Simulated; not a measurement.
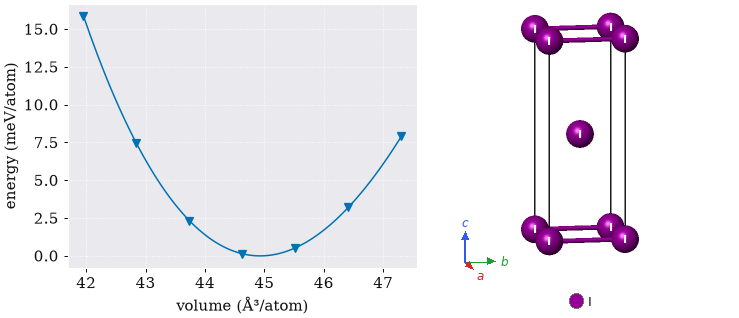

The picture above shows the energy against volume for I, space group I4/mmm (No. 139). The conventional cell is drawn beside the plot.

Cell as given: a = 4.840 Å, b = 4.840 Å, c = 4.840 Å, α = 140.95°, β = 140.95°, γ = 56.41°; 1 atom.

Calculation: all-electron LAPW DFT, no spin polarisation; energies at scaled volumes of the given cell, shape and fractions fixed, counted from the fit's minimum, third-order Birch-Murnaghan fit. Level: PBE.

- k mesh: 11×11×11
- occupations: Fermi–Dirac
- smearing width: 0.05 eV
- potentials: all electron LAPW, scalar relativistic
- program settings: basis error eV/atom 0.0005

Question: How stiff is the solid, and where is its volume at rest?

Answer: A third-order Birch–Murnaghan fit gives V0 = 44.93 Å³/atom, B0 = 22.4 GPa and B′ = 5.3.

Caveats: shape and atomic fractions are frozen while scaling, which makes layered, chain and framework solids too stiff.

The computed values:

```csv
volume (Å³/atom),energy (meV/atom)
41.95,15.86
42.84,7.44
43.74,2.33
44.63,0.14
45.52,0.54
46.41,3.21
47.31,7.90
```

Timing: a run of the PBE equation of state behind this needed 88 s of wall time on one thread of Arm Neoverse V1. The host was shared, so the time is rough. The program was a development build.
